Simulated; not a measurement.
# SrO (Fm-3m):N_i (void), thermodynamic levels from a 54-atom cell

Aim: at which Fermi levels does N_i (void) in SrO (Fm-3m) change its charge? The model is a cell of 54 host atoms with 1 N put in.

Main program and level: unnamed code; place-levels on r2SCAN runs: charge-transition levels and formation energies with image-charge correction and potential alignment at the atomic sites; PAW set soft_1.

## 1. The structure

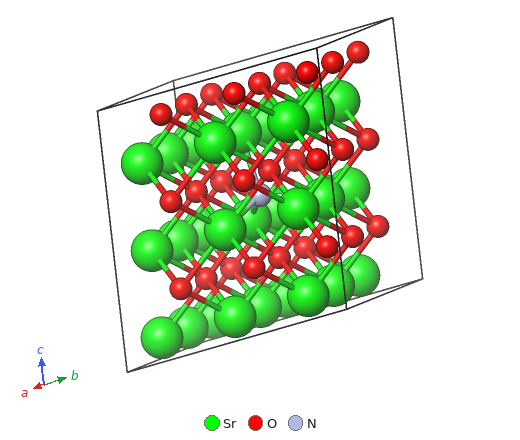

Start, viewed slightly off an axis; strontium green, oxygen red, nitrogen light blue. Bonds to atoms that aren't drawn are left out.

The cell holds 55 atoms: 27 Sr, 27 O and 1 N. Cell: a = 10.947 Å, b = 10.947 Å, c = 10.947 Å, α = 60.0°, β = 60.0°, γ = 60.0°. It derives from SrO (space group Fm-3m). Nearest the centre at fractional (0.250, 0.250, 0.917): N55 at 0.00 Å, O26 at 2.23 Å, Sr1 at 2.23 Å, Sr11 at 2.23 Å, O20 at 2.23 Å, Sr23 at 2.23 Å, O8 at 2.23 Å, O30 at 2.23 Å.

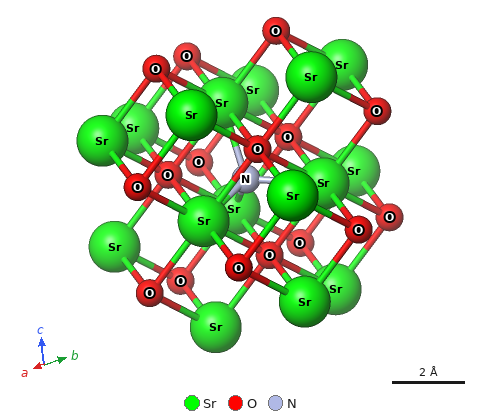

The atoms within 5 Å of the centre.

As a file:

```xyz
55
Lattice="0.0000 7.7404 7.7404 7.7404 0.0000 7.7404 7.7404 7.7404 0.0000" Properties=species:S:1:pos:R:3 pbc="T T T"
Sr    2.5801    2.5801    2.5801
O     0.0000    0.0000    0.0000
Sr    5.1603    5.1603    2.5801
O     2.5801    2.5801    0.0000
Sr    7.7404    7.7404    2.5801
O     5.1603    5.1603    0.0000
Sr    5.1603    2.5801    5.1603
O     2.5801    0.0000    2.5801
Sr    7.7404    5.1603    5.1603
O     5.1603    2.5801    2.5801
Sr   10.3205    7.7404    5.1603
O     7.7404    5.1603    2.5801
Sr    7.7404    2.5801    7.7404
O     5.1603    0.0000    5.1603
Sr   10.3205    5.1603    7.7404
O     7.7404    2.5801    5.1603
Sr   12.9007    7.7404    7.7404
O    10.3205    5.1603    5.1603
Sr    2.5801    5.1603    5.1603
O     0.0000    2.5801    2.5801
Sr    5.1603    7.7404    5.1603
O     2.5801    5.1603    2.5801
Sr    7.7404   10.3205    5.1603
O     5.1603    7.7404    2.5801
Sr    5.1603    5.1603    7.7404
O     2.5801    2.5801    5.1603
Sr    7.7404    7.7404    7.7404
O     5.1603    5.1603    5.1603
Sr   10.3205   10.3205    7.7404
O     7.7404    7.7404    5.1603
Sr    7.7404    5.1603   10.3205
O     5.1603    2.5801    7.7404
Sr   10.3205    7.7404   10.3205
O     7.7404    5.1603    7.7404
Sr   12.9007   10.3205   10.3205
O    10.3205    7.7404    7.7404
Sr    2.5801    7.7404    7.7404
O     0.0000    5.1603    5.1603
Sr    5.1603   10.3205    7.7404
O     2.5801    7.7404    5.1603
Sr    7.7404   12.9007    7.7404
O     5.1603   10.3205    5.1603
Sr    5.1603    7.7404   10.3205
O     2.5801    5.1603    7.7404
Sr    7.7404   10.3205   10.3205
O     5.1603    7.7404    7.7404
Sr   10.3205   12.9007   10.3205
O     7.7404   10.3205    7.7404
Sr    7.7404    7.7404   12.9007
O     5.1603    5.1603   10.3205
Sr   10.3205   10.3205   12.9007
O     7.7404    7.7404   10.3205
Sr   12.9007   12.9007   12.9007
O    10.3205   10.3205   10.3205
N     9.0305    9.0305    3.8702
```

Screening for the image-charge correction: ε∞ = 3.86, ε0 = 21.43, computed on the host (DFPT, PBEsol, on the r2SCAN cell), and a cell off the functional's own equilibrium shifts the ionic part.

The cell's shortest repeat is 10.9 Å.

## 2. What was run first

A transition level is the Fermi level at which two charge states cost the same, so each charge needs its own total energy, at its own relaxed structure.

Random displacements of about 0.05 Å break the site symmetry at the start, so that the relaxation can reach a distorted minimum if there is one. Forces are taken at one point at (¼, ¼, ¼). The cell holds 1 electron more than the neutral one, with a uniform background that keeps it neutral on the whole.

The sampling was tested on the host first: at the k-points planned (1x1x1 shifted 0.25 0.25 0.25) its energy lies 0.003 eV an atom from the dense-mesh value, under the bound of 0.02 eV set for this test; that bounds the host's error, not the defect's.

One state's input; the others differ in charge, spin, start and seed, and in occupations where the table says so.

The input, qm1.relax_smeared/input.yaml:

```yaml
crystal:
  lattice:
    - [0.0, 2.58013597, 2.58013597]
    - [2.58013597, 0.0, 2.58013597]
    - [2.58013597, 2.58013597, 0.0]
  atoms:
    - { symbol: Sr, position: [0.5, 0.5, 0.5] }
    - { symbol: O, position: [0.0, 0.0, 0.0] }
  supercell: [3, 3, 3]
  defects: [{ interstitial: { symbol: "N", position: [0.25, 0.25, 0.916667] } }]
total_charge: -1
basis:
  ecutwfc: 500
  xc_grid: 2
hamiltonian:
  xc: r2scan
  pseudopotentials: { kind: paw, paw: { folder: soft_1 } }
kpoints:
  mp_grid: { grid: [1, 1, 1], shift: [0.25, 0.25, 0.25] }
scf:
  occupations: { method: fermi_dirac, width: 0.01 }
  max_iter: 80
output:
  forces: true
  charged_corrections: { epsilon: 3.86, static_epsilon: 21.43 }
relax:
  f_tol: 0.02
  max_steps: 80
  random_displacement: { amplitude: 0.05, seed: 3368 }
checkpoint:
  write: "../qm1.relax_smeared.run"
  compress: false
  write_wavefunctions: true
  write_every: 100000
```

Run with:

```
> dft run input.yaml --threads 4 --pin off --max-ram 15073MiB --backend cpu --events-out ev --progress --plain --runs-dir out
```

The relaxed structure is kept and the sampling changed to a 2×2×2 shifted mesh.

The run of this state that the levels use, under r2SCAN:

The input, qm1.point/input.yaml:

```yaml
crystal:
  checkpoint: "../qm1.relax_smeared.run"
  host: checkpoint
total_charge: -1
basis:
  ecutwfc: 500
  xc_grid: 2
hamiltonian:
  xc: r2scan
  pseudopotentials: { kind: paw, paw: { folder: soft_1 } }
kpoints:
  mp_grid: { grid: [2, 2, 2], shift: [0.5, 0.5, 0.5] }
scf:
  occupations: { method: fermi_dirac, width: 0.01 }
  max_iter: 80
output:
  forces: true
  eigenvalues: true
  charged_corrections:
    epsilon: 3.86
    static_epsilon: 21.43
    defect_position: [0.25, 0.25, 0.916667]
  eigenstates: { localisation: true }
  populations: true
  band_densities: [{ bands: [v1, v1] }, { bands: [c1, c1] }]
  write_density: true
  write_potential: true
  volumetric_format: npy
  elf: true
checkpoint:
  read: "../qm1.relax_smeared.run"
  write: "../qm1.point.run"
  compress: false
  write_wavefunctions: false
  write_every: 100000
```

Relaxations under r2SCAN at one point at (¼, ¼, ¼); times on 4 threads of Arm Neoverse V2, shared host:

```
charge  moment (μB)  occupations        outcome  steps  largest displacement against the far atoms (Å)     time
    −1            0        fixed  not converged      -                                               -     92 s
    −1            0  fermi-dirac      converged     19                                            1.92  6.2 min
     0            1        fixed      converged     26                                            1.79   22 min
    +1            0        fixed  not converged      -                                               -     88 s
    +1            0  fermi-dirac      converged     12                                            0.61  3.9 min
    −1            2        fixed      converged      7                                            0.41  4.5 min
    +1            2        fixed      converged     18                                            1.78   11 min
```

Single points under r2SCAN at a 2×2×2 shifted mesh; times on 4 threads of Arm Neoverse V2, shared host:

```
charge  moment (μB)  occupations    outcome     time
    −1            0  fermi-dirac  converged  1.8 min
     0            1  fermi-dirac  converged  4.1 min
    +1            0  fermi-dirac  converged  1.8 min
    −1            2  fermi-dirac  converged  4.1 min
    +1            2  fermi-dirac  converged  4.2 min
```

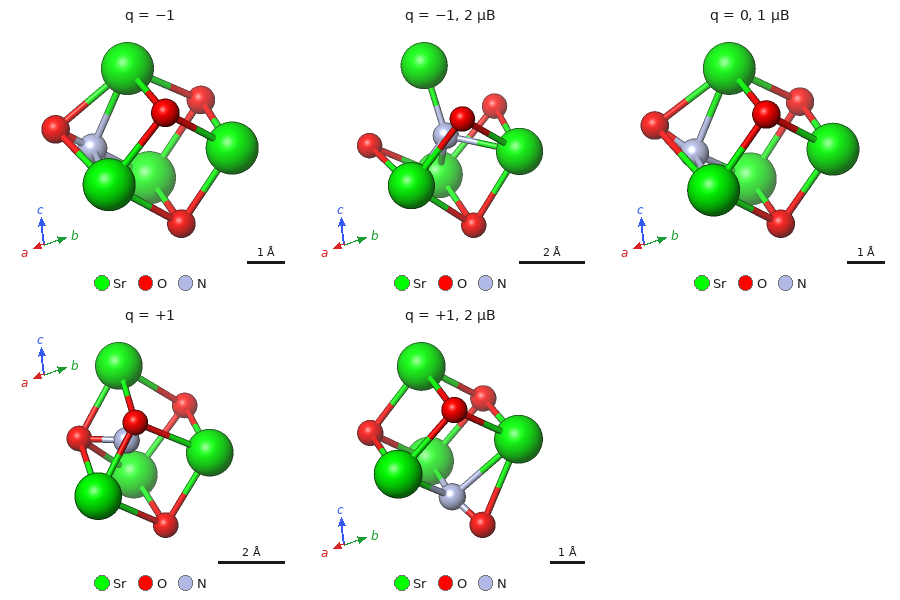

The structures near the centre after relaxation with r2SCAN, by charge.

Distances (Å) from N55 to the nearest atoms after relaxation with r2SCAN:

```
charge  moment (μB)       1.       2.       3.       4.       5.       6.
    −1            0   O 1.41  Sr 2.18  Sr 2.57  Sr 2.57  Sr 2.57  Sr 2.57
    −1            2  Sr 2.26  Sr 2.37  Sr 2.38  Sr 2.38   O 2.44   O 2.44
     0            1   O 1.34  Sr 2.32  Sr 2.47  Sr 2.60  Sr 2.60  Sr 3.06
    +1            0   O 1.50   O 1.50  Sr 2.33  Sr 2.33  Sr 2.56  Sr 2.57
    +1            2   O 1.25  Sr 2.46  Sr 2.49  Sr 2.70  Sr 2.76   O 3.12
```

## 3. Levels against the band edges, r2SCAN

A charged cell interacts with its images and the background, and its potential has another zero than the host's. place-levels removes the first by a point-charge model, screened by the static dielectric constant since the ions have relaxed around the charge, and the second by comparing potentials at atoms far from the defect.

The host is a run of the defect-free crystal in the same cutoffs, grids and k-points, so that basis and sampling errors cancel in part in the differences. Its band edges come from a run of the primitive cell that searches the zone for them. Chemical potentials are energies per atom of N (N2 molecule), run with the same functional and cutoff.

The input, levels.point.yaml:

```yaml
host:
  run: host.point.run
  levels_from: { run: edges.point.run }
states: [qm1.point.run, q0_M1.point.run, qp1.point.run, qm1_M2.point.run, qp1_M2.point.run]
geometry_from:
  qm1.point.run: qm1.relax_smeared.run
  q0_M1.point.run: q0_M1.relax.run
  qp1.point.run: qp1.relax_smeared.run
  qm1_M2.point.run: qm1_M2.relax.run
  qp1_M2.point.run: qp1_M2.relax.run
chemical_potentials:
  "N":
    energy: -384.814403
    dataset: "<sha256 of the dataset>"
epsilon: 3.86
static_epsilon: 21.43
vertical:
  - { from: qm1.point.run, to: qm1.point_neutral.run }
  - { from: qp1.point.run, to: qp1.point_neutral.run }
  - { from: qm1_M2.point.run, to: qm1_M2.point_neutral.run }
  - { from: qp1_M2.point.run, to: qp1_M2.point_neutral.run }
```

Run with:

```
> dft place-levels levels.point.yaml -- --threads 4 --pin off --max-ram 15073MiB
```

Numbers of over 12 decimals in the logs are rounded to 6 here.

Log:

```text
[... repeated set-up lines and file paths are left out, and long positions are rounded to six places ...]
(+1/0) 1.238 eV above the valence edge, 2.560 eV under the conduction edge
(0/-1) 1.819 eV above the valence edge, 1.980 eV under the conduction edge
formation energy of charge +1: +2.512 eV with the Fermi level at the valence edge
formation energy of charge 0: +3.750 eV with the Fermi level at the valence edge
formation energy of charge -1: +5.569 eV with the Fermi level at the valence edge
vertical -1 to 0: no energy, since no alignment is typed
  the change from vertical[0].from (qm1.point.run) to vertical[0].to (qm1.point_neutral.run): by its potential at epsilon 3.86 it stands at 0.304 0.034 0.969, with an rms radius of about 1.7 Å (0.9 1.1 0.9 Å across the planes of the cell's vectors); [...]
vertical +1 to 0: no energy, since no alignment is typed
[...]
of vertical[0].from (qm1.point.run): its displacements don't fall off away from the defect: farther atoms stand 0.051 Å off the host's places. [...]
  of vertical[0].to (qm1.point_neutral.run): its displacements don't fall off away from the defect: farther atoms stand 0.051 Å off the host's places. [...]
  of vertical[1].from (qp1.point.run): its displacements don't fall off away from the defect: farther atoms stand 0.052 Å off the host's places. [...]
  of vertical[1].to (qp1.point_neutral.run): its displacements don't fall off away from the defect: farther atoms stand 0.052 Å off the host's places. [...]
  of vertical[2].from (qm1_M2.point.run): its displacements don't fall off away from the defect: farther atoms stand 0.024 Å off the host's places. [...]
  of vertical[2].to (qm1_M2.point_neutral.run): its displacements don't fall off away from the defect: farther atoms stand 0.024 Å off the host's places. [...]
  of vertical[3].from (qp1_M2.point.run): its displacements don't fall off away from the defect: farther atoms stand 0.037 Å off the host's places. [...]
  of vertical[3].to (qp1_M2.point_neutral.run): its displacements don't fall off away from the defect: farther atoms stand 0.037 Å off the host's places. [...]
```

It took 0.55 s on 4 threads of Arm Neoverse V2, shared host.

Levels between the charges placed, in eV above the valence top:

```csv
,gap (eV),(+1/0),(0/−1)
r2SCAN,3.80,1.24,1.82
```

Corrections by state:

```
charge  moment (μB)  image terms and alignment (eV)  band filling (eV)  ε used  over the lowest of its charge, as the program ranks them, band filling apart (eV)
    +1          2.0                           0.241                  -   21.43                                                                              0.000
     0          1.0                           0.000                  -       -                                                                              0.000
    −1          0.0                          -0.001                  -   21.43                                                                              0.000
    +1          0.0                           0.219                  -   21.43                                                                              1.420
    −1          2.0                           0.041                  -   21.43                                                                              2.611
```

The charged structures listed were also run neutral, and place-levels reads from each pair, by the potential or the spins, how wide the charge is by which they differ; that can be the carrier of either run.

| charge | rms radius (Å) | spread where it is widest against the cell (Å) | wide from (Å) | reading |
| --- | --- | --- | --- | --- |
| +1 | 1.6 | 1.00 | 1.55 | narrow |
| −1 | 1.7 | 1.08 | 1.55 | narrow |

The neutral runs of these pairs need not share the spin of the lowest neutral state, and very wide values only mean spread over the cell.

From the program's caveats on the states, each cut to its opening words:

- charge +1 (2 μB): its displacements don't fall off away from the defect: farther atoms stand 0.037 Å off the host's places
- charge +1 (2 μB), 0 (1 μB), −1 (2 μB): flagged: stability check not made
- charge 0 (1 μB): its displacements don't fall off away from the defect: farther atoms stand 0.038 Å off the host's places
- charge −1: its displacements don't fall off away from the defect: farther atoms stand 0.051 Å off the host's places
- charge +1: it parts from the run at its places by a charge that spreads by about 3.4 Å along one vector (1.5 Å or more is wide), by its potential at epsilon 3.86, taken [...]
- charge +1: its displacements don't fall off away from the defect: farther atoms stand 0.052 Å off the host's places
- charge −1 (2 μB): it parts from the run at its places by a charge that spreads by about 1.6 Å along one vector (1.5 Å or more is wide), by its potential at epsilon 3.86, taken [...]
- charge −1 (2 μB): its alignment with the host at atomic sites is doubtful: the mean over the far sites moves by -0.0517 eV from their farther parts to their nearer, more than [...]
- charge −1 (2 μB): its displacements don't fall off away from the defect: farther atoms stand 0.024 Å off the host's places

The host's formation energy from the elements is -2.976 eV per atom; it sets how far the chemical potentials can move.

Limit set by the element alone; other compounds of these elements are not counted. Chemical potentials from the elements' reference states: O 0.00 eV, Sr -5.95 eV, N 0.00 eV. Formation energy by charge state (O-rich; gap 3.80 eV):

```
charge  at valence top (eV)  at conduction bottom (eV)  correction included (eV)
    +1                 2.51                       6.31                      0.24
     0                 3.75                       3.75                      0.00
    −1                 5.57                       1.77                      0.00
```

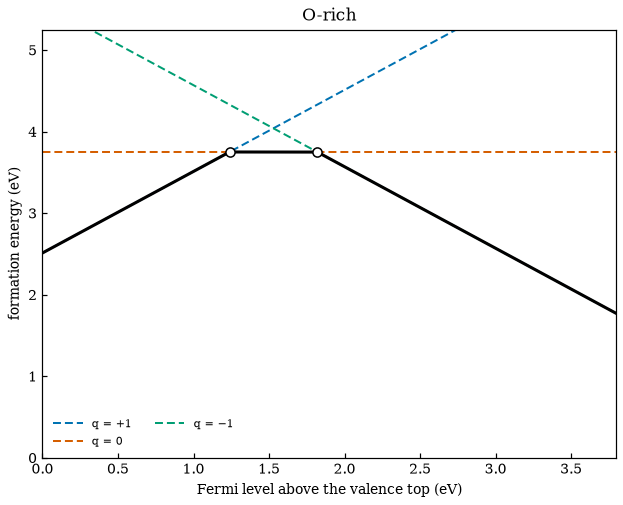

Formation energy against Fermi level; the thick line follows the lowest charge state and circles mark the transition levels.

Limit set by the element alone; other compounds of these elements are not counted. Chemical potentials from the elements' reference states: Sr 0.00 eV, O -5.95 eV, N 0.00 eV. Formation energies (Sr-rich), with the Fermi level at the valence top and at the conduction bottom (gap 3.80 eV):

```
charge  at valence top (eV)  at conduction bottom (eV)  correction included (eV)
    +1                 2.51                       6.31                      0.24
     0                 3.75                       3.75                      0.00
    −1                 5.57                       1.77                      0.00
```

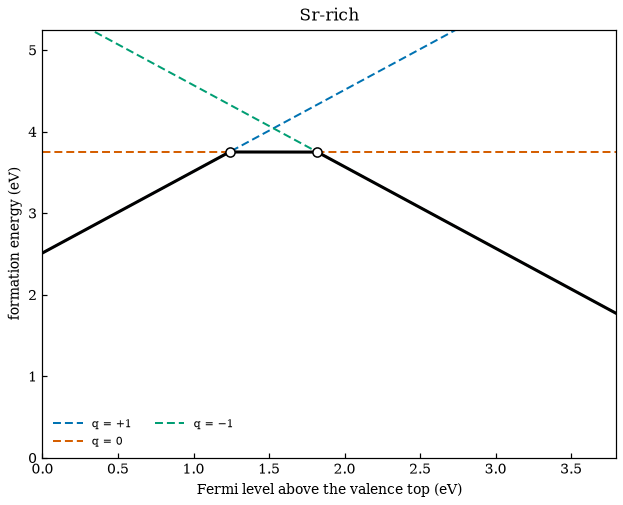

Formation energy against Fermi level; the thick line follows the lowest charge state and circles mark the transition levels.

The charge transition levels (eV, zero at the valence-band top of the host):

```
            conduction bottom  valence top
N_i (void)               3.80         0.00
```

```
             level  energy (eV)
N_i (void)  (+1/0)         1.24
N_i (void)  (0/−1)         1.82
```

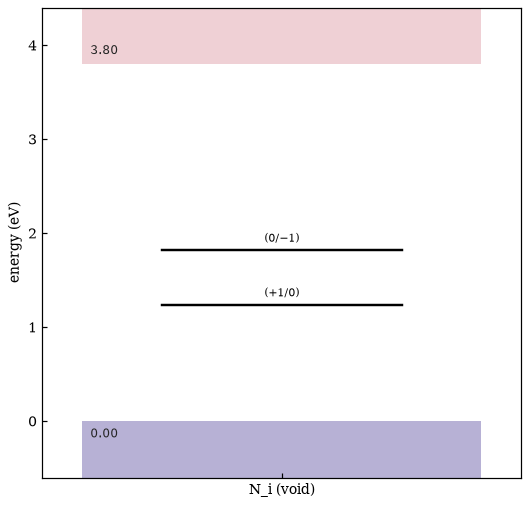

Charge transition levels. Shaded: valence and conduction bands.

## 4. Outcome

| Property | Result |
| --- | --- |
| gap of the host | 3.80 eV (r2SCAN) |
| level (plus 1/0) | 1.24 eV above the valence top |
| level (0/minus 1) | 1.82 eV above the valence top |
| lowest of the charges placed, just above the valence top (0.02 eV) | +1 |
| lowest of the charges placed, just below the conduction bottom (0.02 eV) | −1 |
| lowest formation energy at mid-gap of the charges run, O-rich | 3.67 eV |
| lowest formation energy at mid-gap of the charges run, Sr-rich | 3.67 eV |

What this shows: Of the charges placed (−1, 0 and +1), the lowest changes at 1.24 eV (+1/0) and 1.82 eV (0/−1) above the valence top, in a gap of 3.80 eV. Charges above +1 and below −1 were not placed, so these runs say nothing of levels that involve them. States placed: +1 at 2 μB and 0 μB; 0 at 1 μB; −1 at 0 μB and 2 μB. Other spin states or structures, where not listed, weren't placed. At charge −1, 0 and +1 the atom put in ends up to 1.9 Å from its starting place, so the name tells the start alone and the levels can join different sites. N is taken at its element; compounds, which aren't counted here, bound the chemical potentials and would shift these formation energies. The program doubts the alignment of potentials for at least one state, a sign that the cell is small. Limits: r2SCAN makes the gap too small and tends to spread out bound carriers; where a gas molecule sets a chemical potential or the host's formation energy, its binding is uncorrected.

[Logs are printed without paths, hosts, clocks, repeated set-up lines and the standing remarks that a program may print on its own settings, such as how far it seeks lower states.]

[Hosts, paths, dates, database ids (printed as entryN), source tags and the programs' standing remarks are cut or masked in the printed files.]

[Where a table of states has a column of steps, it counts the stored structures, which are thinned; the runs took as many ionic steps or more.]

[A defect's name tells the site on which it was built; relaxed atoms can leave that site.]

[For some hosts the program warned that the k-mesh of the response run may be too coarse for force constants and the static dielectric constant; such warnings are not shown here.]
